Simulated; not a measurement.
# Soft modes of CdAg

CdAg in the cubic space group Pm3̄m, with a = 3.310 Å. Frequencies computed with PBEsol by density-functional perturbation theory on 4 × 4 × 4 wavevectors (a plane-wave cutoff of 420 eV and 12 × 12 × 12 k-points), at the computed lattice constants.

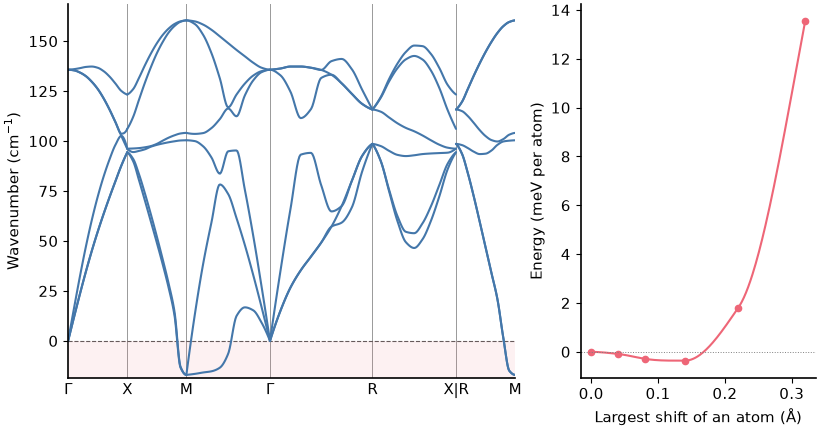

What lies below zero in the plot are imaginary frequencies. Two branches dip below zero; the softest mode has 17.0i cm⁻¹, at M. In the harmonic approximation the energy therefore falls when the atoms are displaced along that mode, so this structure of CdAg isn't a minimum of the energy with PBEsol. In it Ag has 55 % of the kinetic energy. The right-hand panel shows the energy as the atoms are moved along this pattern in the fixed cell: it falls to −0.36 meV per atom at a shift of about 0.14 Å and then rises again, one side of a double well. So small an imaginary frequency can change sign with the volume or the settings. Whether the structure survives at higher temperature isn't settled by this: that takes anharmonic calculations.

Cost of the run (DFPT phonons, PBEsol, CdAg, 2 atoms, k-mesh 12×12×12, cutoff 420 eV, q-mesh 4×4×4): 3.6 min of wall time on 4 threads of Intel Xeon Platinum 8488C (Sapphire Rapids), shared host.
